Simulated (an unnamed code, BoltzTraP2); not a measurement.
# AgI: deformation potentials from strained cells

Aim: how do the band edges of AgI move and split under small strains? The cell was relaxed beforehand at this level; its volume lies 12.6 % under that of the starting entry.

Calculated with the unnamed code; DFT LDA, scalar-relativistic, plane waves, PAW.

## (1) The structure

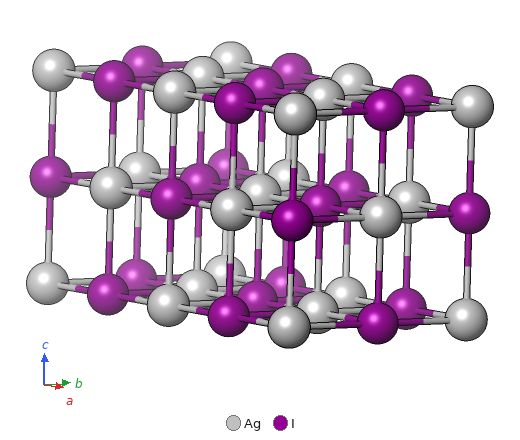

The cell as given, from a free direction (silver light grey, iodine purple). 2×1×1 cells are drawn. This picture shows the conventional cell, with its axes. Some periodic images of atoms are drawn too.

## (2) Tight relaxation

The runs that follow take small differences, which need a base closer to rest than an ordinary relaxation gives.

Contents of input.yaml:

```yaml
crystal:
  lattice:
    - [0.0, 2.9500071592, 2.9500071592]
    - [2.9500071592, 0.0, 2.9500071592]
    - [2.9500071592, 2.9500071592, 0.0]
  atoms:
    - { symbol: Ag, position: [0.0, 0.0, 0.0] }
    - { symbol: I, position: [0.5, 0.5, 0.5] }
kpoints:
  mp_grid: { grid: [10, 10, 10] }
hamiltonian:
  xc: lda
scf:
  occupations: { method: gaussian, width: 0.01 }
output:
  forces: true
  stress: true
  eigenvalues: true
relax:
  adjacent_minimum: "off"
  f_tol: 0.001
  max_steps: 60
  cell: { stress_tol: 0.01 }
```

On the command line:

```console
> dft run input.yaml --threads 2 --pin off --max-ram 5120MiB --backend cpu --events-out ev --progress --plain --runs-dir out
```

Numbers of over 12 decimals in the logs are rounded to 6 here.

The log of the run:

```text
Engine: dft, x86_64-unknown-linux-gnu
Pseudopotentials: kind: paw
Pseudopotential: Ag, paw, valence charge 19, recommended cutoff 420 eV (normal), Ag.paw
Pseudopotential: I, paw, valence charge 17, recommended cutoff 420 eV (normal), I.paw
Functional definition: SPW92
  exchange = slater_x
  correlation = pw_c
Crystal: 2 atoms, lattice volume = 51.345 Å³
Basis set: ecut = 420 eV, 965 PW (Γ)
[...]
--- Relaxed structure (2 steps of the walk, 2 accepted, 1 SCFs on fresh bases) ---
  F+E_penalty+E_count = -14814.23635203 eV   max|allowed force component| = 4.010e-30 eV/Å   (the final SCF, on the basis selected at the relaxed cell)
  cell:  # Å, volume = 51.3200 Å³
    - [0, 2.949527, 2.949527]
    - [2.949527, 0, 2.949527]
    - [2.949527, 2.949527, 0]
  atoms:
    - { symbol: Ag, position: [0, 0, 0] }
    - { symbol: I, position: [0.5, 0.5, 0.5] }
[key lines of the parts left out:]
SCF converged after 5 iterations
Free energy (F): -14814.236352 eV
Fermi energy:    11.027506 eV
P = ⅓ Tr σ = 0.0098 GPa (0.098 kbar)
```

The job ended after 4.3 s (2 threads of Intel Xeon Platinum 8259CL at 2.50GHz (Skylake/Cascade Lake), shared host; peak memory 0.43 GiB; 8 s of CPU time).

Little changed from the start: no atom moved by 0.005 Å and no cell edge by 0.1 %.

Numbers from this step:

```yaml
free_energy: -14814.2364 eV
pressure: 0.009801 GPa
energy_per_atom: -7407.1182 eV
volume_per_atom: 25.66 Å³
vbm_k: 0, 0, -0.5
cbm_k: 0, -0.5, -0.5
gap_on_the_ground_state_mesh: 0.1561 eV
direct_gap_on_the_ground_state_mesh: 2.547 eV
```

## (3) Effective masses

The curvature is taken from levels at small steps around each extremum, in 13 directions and at two step lengths.

Contents of input.yaml:

```yaml
crystal:
  lattice:
    - [0.0, 2.9495266963, 2.9495266963]
    - [2.9495266963, 0.0, 2.9495266963]
    - [2.9495266963, 2.9495266963, 0.0]
  atoms:
    - { symbol: Ag, position: [0.0, 0.0, 0.0] }
    - { symbol: I, position: [0.5, 0.5, 0.5] }
kpoints:
  mp_grid: { grid: [10, 10, 10] }
hamiltonian:
  xc: lda
scf:
  occupations: { method: gaussian, width: 0.01 }
  n_extra_bands: 8
output:
  eigenvalues: true
  eigenstates:
    kpoints:
      - [0.0, -0.5, -0.5]
      - [0.0, -0.496244546, -0.496244546]
      - [0.003755454, -0.5, -0.496244546]
      - [0.003755454, -0.496244546, -0.5]
      - [0.002655507, -0.497344493, -0.494688986]
      - [-0.002655507, -0.497344493, -0.5]
      - [0.002655507, -0.494688986, -0.497344493]
      - [-0.002655507, -0.5, -0.497344493]
      [... 151 more points cut here ...]
checkpoint:
  read: start.run
  write: ck
  compress: false
  write_wavefunctions: false
  write_every: 100000
```

The log of the run:

```text
[...]
Crystal: 2 atoms, lattice volume = 51.320 Å³
Basis set: ecut = 420 eV, 965 PW (Γ)
Bands: 26, of which v1, the nominal top of the filled ones, is band 18 counted from 1 (17 counted from 0)
Symmetry: 48 space group operations
[...]
k-points: 47 of 1000
[...]
--- Band table (eV; the first three rows and the last of 47) ---
  k-point 0: bands = [... 14 lower, 7.2011, 9.2895, 9.2895, 9.2895, 11.8363, 19.0636, 19.0636, 19.0636, ... 4 higher]
  k-point 1: bands = [... 14 lower, 7.2226, 8.7099, 9.4885, 9.4885, 12.5291, 18.0575, 18.8486, 18.8486, ... 4 higher]
  k-point 2: bands = [... 14 lower, 7.2913, 8.0371, 9.9350, 9.9350, 13.6149, 17.1346, 17.8887, 17.8887, ... 4 higher]
  k-point 46: bands = [... 14 lower, 7.7348, 7.8206, 7.9592, 8.4949, 13.5906, 17.2501, 17.2632, 18.4930, ... 4 higher]
[key lines of the parts left out:]
SCF converged after 2 iterations
Free energy (F): -14814.236352 eV
Fermi energy:    11.027508 eV
```

Wall time 3.9 s (2 threads); peak memory 0.43 GiB.

Numbers from this step:

| Quantity | Value |
| --- | --- |
| gap | 0.1561 eV |
| least direct gap at the extrema | 2.547 eV |

Principal masses from central differences at 0.008 and 0.03 1/Å; none where several bands meet, where no mass tensor could be fitted or where the gap at the point is too small for a parabola. Band extrema:

```tsv
band	point	k1	k2	k3	valleys in the zone	degeneracy	E - E_VBM (eV)	direct gap there (eV)	m1 (m_e)	m2 (m_e)	m3 (m_e)	DOS mass of one valley (m_e)	conductivity mass (m_e)	non-parabolicity (1/eV)
conduction	X	0	-0.5	-0.5	3	1	0.1561	3.148	0.2	0.2	0.45	0.262	0.246	-
conduction	Γ	0	0	0	1	1	0.8871	2.547	0.144	0.144	0.144	0.144	0.144	-
valence	L	0	0	-0.5	4	2	0	2.887	-	-	-	-	-	-
```

The refined gap is 0.156 eV, within a few meV of the value on the ground-state mesh. Spin–orbit coupling is left out, and with these heavy atoms it can move the edges and change the masses.

## (4) Strained cell: uniform, +0.5 %

Uniform scaling of the cell gives the volume potentials and the stiffness against it.

The cell differs from the one that the last finished run ended in (a 4.171 → 4.192 Å, b 4.171 → 4.192 Å, c 4.171 → 4.192 Å).

Contents of input.yaml:

```yaml
crystal:
  lattice:
    - [0.0, 2.9642743297, 2.9642743297]
    - [2.9642743297, 0.0, 2.9642743297]
    - [2.9642743297, 2.9642743297, 0.0]
  atoms:
    - { symbol: Ag, position: [0.0, 0.0, 0.0] }
    - { symbol: I, position: [0.5, 0.5, 0.5] }
kpoints:
  mp_grid: { grid: [8, 8, 8] }
hamiltonian:
  xc: lda
scf:
  occupations: { method: gaussian, width: 0.01 }
  n_extra_bands: 7
output:
  forces: true
  stress: true
  eigenvalues: true
  eigenstates:
    kpoints:
      - [0.0, 0.5, 0.5]
      - [0.5, 0.0, 0.5]
      - [0.5, 0.5, 0.0]
      - [0.0, 0.5, 0.0]
      - [0.5, 0.0, 0.0]
      - [0.0, 0.0, 0.5]
      - [0.5, 0.5, 0.5]
  write_potential: true
  volumetric_format: npy
```

The log of the run:

```text
[...]
Crystal: 2 atoms, lattice volume = 52.094 Å³
Basis set: ecut = 420 eV, 965 PW (Γ)
Bands: 25, of which v1, the nominal top of the filled ones, is band 18 counted from 1 (17 counted from 0)
Symmetry: 48 space group operations
[...]
k-points: 29 of 512
[...]
k-point 0: bands = [... 14 lower, 6.9907, 9.0428, 9.0428, 9.0428, 11.5187, 18.7810, 18.7810, 18.7810, ... 3 higher]
  k-point 1: bands = [... 14 lower, 7.0247, 8.2598, 9.3320, 9.3320, 12.4865, 17.5178, 18.3721, 18.3721, ... 3 higher]
  k-point 2: bands = [... 14 lower, 7.1199, 7.6754, 9.9131, 9.9131, 13.6603, 16.6224, 17.0892, 17.0892, ... 3 higher]
  k-point 28: bands = [... 14 lower, 7.4990, 7.6756, 7.6756, 8.2803, 13.7532, 16.4197, 17.5404, 17.5404, ... 3 higher]
[key lines of the parts left out:]
SCF converged after 6 iterations
Free energy (F): -14814.233893 eV
Fermi energy:    10.757215 eV
P = ⅓ Tr σ = -0.7842 GPa (-7.842 kbar)
```

Elapsed: 1.6 s, on 2 threads; peak memory 0.39 GiB; 2.8 s of CPU time.

From the run's Fermi level; bands 1 to 18 are filled. Levels at the listed points:

```tsv
k1	k2	k3	band 16 (eV)	band 17 (eV)	band 18 (eV)	band 19 (eV)	band 20 (eV)	band 21 (eV)
0	0.5	0.5	-3.128	-3.013	-3.013	0.0991	5.205	9.489
0.5	0	0.5	-3.128	-3.013	-3.013	0.0991	5.205	9.489
0.5	0.5	0	-3.128	-3.013	-3.013	0.0991	5.205	9.489
0	0.5	0	-3.121	-0.0996	-0.0996	2.831	4.909	4.909
0.5	0	0	-3.121	-0.0996	-0.0996	2.831	4.909	4.909
0	0	0.5	-3.121	-0.0996	-0.0996	2.831	4.909	4.909
0.5	0.5	0.5	-3.121	-0.0996	-0.0996	2.831	4.909	4.909
```

The pressure is -0.78 GPa.

The run ends at a pressure of -0.78 GPa.

## (5) Strained cell: uniform, -0.5 %

The opposite sign, so that central differences cancel the even orders.

The cell differs from the one that the last finished run ended in (a 4.192 → 4.150 Å, b 4.192 → 4.150 Å, c 4.192 → 4.150 Å).

Changes to input.yaml since step 4:

```diff
@@ -2,5 +2,5 @@
   lattice:
-    - [0.0, 2.9642743297, 2.9642743297]
-    - [2.9642743297, 0.0, 2.9642743297]
-    - [2.9642743297, 2.9642743297, 0.0]
+    - [0.0, 2.9347790628, 2.9347790628]
+    - [2.9347790628, 0.0, 2.9347790628]
+    - [2.9347790628, 2.9347790628, 0.0]
   atoms:
```

The log of the run:

```text
[...]
Crystal: 2 atoms, lattice volume = 50.554 Å³
Basis set: ecut = 420 eV, 965 PW (Γ)
Bands: 25, of which v1, the nominal top of the filled ones, is band 18 counted from 1 (17 counted from 0)
Symmetry: 48 space group operations
[...]
k-points: 29 of 512
[...]
k-point 0: bands = [... 14 lower, 7.4151, 9.5423, 9.5423, 9.5423, 12.1623, 19.3524, 19.3524, 19.3524, ... 3 higher]
  k-point 1: bands = [... 14 lower, 7.4517, 8.7445, 9.8470, 9.8470, 13.1451, 18.0565, 18.9491, 18.9491, ... 3 higher]
  k-point 2: bands = [... 14 lower, 7.5539, 8.1413, 10.4592, 10.4592, 14.2932, 17.2291, 17.6442, 17.6442, ... 3 higher]
  k-point 28: bands = [... 14 lower, 7.9754, 8.1292, 8.1292, 8.7418, 14.3896, 16.9954, 18.1133, 18.1133, ... 3 higher]
[key lines of the parts left out:]
SCF converged after 6 iterations
Free energy (F): -14814.233630 eV
Fermi energy:    11.304125 eV
P = ⅓ Tr σ = 0.8944 GPa (8.944 kbar)
```

Wall time 1.6 s (2 threads); peak memory 0.39 GiB; 2.8 s of CPU time.

From the run's Fermi level; bands 1 to 18 are filled. Levels at the listed points:

```tsv
k1	k2	k3	band 16 (eV)	band 17 (eV)	band 18 (eV)	band 19 (eV)	band 20 (eV)	band 21 (eV)
0	0.5	0.5	-3.187	-3.128	-3.128	0.0556	5.173	9.682
0.5	0	0.5	-3.187	-3.128	-3.128	0.0556	5.173	9.682
0.5	0.5	0	-3.187	-3.128	-3.128	0.0556	5.173	9.682
0	0.5	0	-3.207	-0.0565	-0.0565	2.785	4.872	4.872
0.5	0	0	-3.207	-0.0565	-0.0565	2.785	4.872	4.872
0	0	0.5	-3.207	-0.0565	-0.0565	2.785	4.872	4.872
0.5	0.5	0.5	-3.207	-0.0565	-0.0565	2.785	4.872	4.872
```

The pressure is 0.89 GPa.

The run ends at a pressure of 0.89 GPa.

## (6) Strained cell: along z, +0.5 %

A stretch along z lowers the symmetry: it can split degenerate edges and shift valleys on the z axis against those on x and y.

The cell differs from the one that the last finished run ended in (a 4.150 → 4.182 Å, b 4.150 → 4.182 Å, c 4.150 → 4.171 Å).

Changes to input.yaml since step 5:

```diff
@@ -2,5 +2,5 @@
   lattice:
-    - [0.0, 2.9347790628, 2.9347790628]
-    - [2.9347790628, 0.0, 2.9347790628]
-    - [2.9347790628, 2.9347790628, 0.0]
+    - [0.0, 2.9495266963, 2.9642743297]
+    - [2.9495266963, 0.0, 2.9642743297]
+    - [2.9495266963, 2.9495266963, 0.0]
   atoms:
```

The log of the run:

```text
[...]
Crystal: 2 atoms, lattice volume = 51.577 Å³
Basis set: ecut = 420 eV, 965 PW (Γ)
Bands: 25, of which v1, the nominal top of the filled ones, is band 18 counted from 1 (17 counted from 0)
Symmetry: 16 space group operations
[...]
k-points: 59 of 512
[...]
k-point 0: bands = [... 14 lower, 7.1351, 9.1999, 9.1999, 9.2212, 11.7300, 18.9584, 18.9746, 18.9746, ... 3 higher]
  k-point 1: bands = [... 14 lower, 7.1690, 8.4190, 9.4982, 9.5047, 12.7029, 17.6948, 18.5356, 18.5887, ... 3 higher]
  k-point 2: bands = [... 14 lower, 7.2652, 7.8288, 10.0880, 10.0975, 13.8691, 16.8189, 17.2440, 17.3028, ... 3 higher]
  k-point 58: bands = [... 14 lower, 7.5189, 7.7894, 7.8969, 7.8969, 11.0347, 16.1505, 20.4680, 20.9928, ... 3 higher]
[key lines of the parts left out:]
SCF converged after 6 iterations
Free energy (F): -14814.235458 eV
Fermi energy:    10.942548 eV
P = ⅓ Tr σ = -0.2527 GPa (-2.527 kbar)
```

Wall time 2.4 s (2 threads); peak memory 0.43 GiB.

From the run's Fermi level; bands 1 to 18 are filled. Levels at the listed points:

```tsv
k1	k2	k3	band 16 (eV)	band 17 (eV)	band 18 (eV)	band 19 (eV)	band 20 (eV)	band 21 (eV)
0	0.5	0.5	-3.152	-3.082	-3.042	0.0731	5.18	9.559
0.5	0	0.5	-3.152	-3.082	-3.042	0.0731	5.18	9.559
0.5	0.5	0	-3.153	-3.046	-3.046	0.0922	5.208	9.525
0	0.5	0	-3.155	-0.1081	-0.0736	2.811	4.869	4.915
0.5	0	0	-3.155	-0.1081	-0.0736	2.811	4.869	4.915
0	0	0.5	-3.155	-0.1081	-0.0736	2.811	4.869	4.915
0.5	0.5	0.5	-3.155	-0.1081	-0.0736	2.811	4.869	4.915
```

The run ends at a pressure of -0.25 GPa.

## (7) Strained cell: along z, -0.5 %

The opposite sign, so that central differences cancel the even orders.

The cell differs from the one that the last finished run ended in (a 4.182 → 4.161 Å, b 4.182 → 4.161 Å, γ 59.8 → 60.2°).

Changes to input.yaml since step 6:

```diff
@@ -2,4 +2,4 @@
   lattice:
-    - [0.0, 2.9495266963, 2.9642743297]
-    - [2.9495266963, 0.0, 2.9642743297]
+    - [0.0, 2.9495266963, 2.9347790628]
+    - [2.9495266963, 0.0, 2.9347790628]
     - [2.9495266963, 2.9495266963, 0.0]
```

The log of the run:

```text
[...]
Crystal: 2 atoms, lattice volume = 51.063 Å³
Basis set: ecut = 420 eV, 965 PW (Γ)
Bands: 25, of which v1, the nominal top of the filled ones, is band 18 counted from 1 (17 counted from 0)
Symmetry: 16 space group operations
[...]
k-points: 59 of 512
[...]
k-point 0: bands = [... 14 lower, 7.2812, 9.3588, 9.3808, 9.3808, 11.9445, 19.1543, 19.1543, 19.1703, ... 3 higher]
  k-point 1: bands = [... 14 lower, 7.3116, 8.5806, 9.6698, 9.6764, 12.9224, 17.8744, 18.7276, 18.7812, ... 3 higher]
  k-point 2: bands = [... 14 lower, 7.4099, 7.9841, 10.2700, 10.2795, 14.0801, 17.0213, 17.4256, 17.4911, ... 3 higher]
  k-point 58: bands = [... 14 lower, 7.6673, 7.9531, 8.0191, 8.0191, 11.1768, 16.2849, 20.7582, 21.2007, ... 3 higher]
[key lines of the parts left out:]
SCF converged after 6 iterations
Free energy (F): -14814.235378 eV
Fermi energy:    11.121905 eV
P = ⅓ Tr σ = 0.3067 GPa (3.067 kbar)
```

Wall time 2.4 s (2 threads); peak memory 0.42 GiB; 4.4 s of CPU time.

From the run's Fermi level; bands 1 to 18 are filled. Levels at the listed points:

```tsv
k1	k2	k3	band 16 (eV)	band 17 (eV)	band 18 (eV)	band 19 (eV)	band 20 (eV)	band 21 (eV)
0	0.5	0.5	-3.17	-3.107	-3.066	0.0744	5.191	9.604
0.5	0	0.5	-3.17	-3.107	-3.066	0.0744	5.191	9.604
0.5	0.5	0	-3.169	-3.103	-3.103	0.0549	5.163	9.636
0	0.5	0	-3.18	-0.0909	-0.0562	2.798	4.859	4.906
0.5	0	0	-3.18	-0.0909	-0.0562	2.798	4.859	4.906
0	0	0.5	-3.18	-0.0909	-0.0562	2.798	4.859	4.906
0.5	0.5	0.5	-3.18	-0.0909	-0.0562	2.798	4.859	4.906
```

The run ends at a pressure of 0.31 GPa.

## (8) Strained cell: shear along [111], +0.5 %

A shear along [111] gives the trigonal potential and C44.

The cell differs from the one that the last finished run ended in (a 4.161 → 4.192 Å, b 4.161 → 4.192 Å, c 4.171 → 4.192 Å, α 59.9 → 59.3°, β 59.9 → 59.3°, γ 60.2 → 59.3°).

Changes to input.yaml since step 7:

```diff
@@ -2,5 +2,5 @@
   lattice:
-    - [0.0, 2.9495266963, 2.9347790628]
-    - [2.9495266963, 0.0, 2.9347790628]
-    - [2.9495266963, 2.9495266963, 0.0]
+    - [0.029495267, 2.9642743297, 2.9642743297]
+    - [2.9642743297, 0.029495267, 2.9642743297]
+    - [2.9642743297, 2.9642743297, 0.029495267]
   atoms:
```

The log of the run:

```text
[...]
Crystal: 2 atoms, lattice volume = 51.316 Å³
Basis set: ecut = 420 eV, 971 PW (Γ)
Bands: 25, of which v1, the nominal top of the filled ones, is band 18 counted from 1 (17 counted from 0)
Symmetry: 12 space group operations
[...]
k-points: 65 of 512
[...]
k-point 0: bands = [... 14 lower, 7.2095, 9.2197, 9.3275, 9.3275, 11.8362, 18.9418, 19.1277, 19.1277, ... 3 higher]
  k-point 1: bands = [... 14 lower, 7.2425, 8.5162, 9.5416, 9.6164, 12.8134, 17.8081, 18.5863, 18.7103, ... 3 higher]
  k-point 2: bands = [... 14 lower, 7.3433, 7.9154, 10.1575, 10.1980, 13.9659, 16.9349, 17.2980, 17.3977, ... 3 higher]
  k-point 64: bands = [... 14 lower, 7.4767, 7.8370, 10.9630, 10.9630, 13.9099, 16.0116, 16.0116, 17.3207, ... 3 higher]
[key lines of the parts left out:]
SCF converged after 6 iterations
Free energy (F): -14814.235179 eV
Fermi energy:    11.034758 eV
P = ⅓ Tr σ = 0.0210 GPa (0.210 kbar)
```

Wall time 2.7 s (2 threads); peak memory 0.43 GiB.

(Continued in part 2 of 2.)

[Launcher and loader lines and one remark on files are left out of these logs.]

[Logs are printed without paths, hosts, clocks, repeated set-up lines and the standing remarks that a program may print on its own settings, such as how far it seeks lower states.]

[Hosts, paths, dates, database ids (printed as entryN), source tags and the programs' standing remarks are cut or masked in the printed files.]
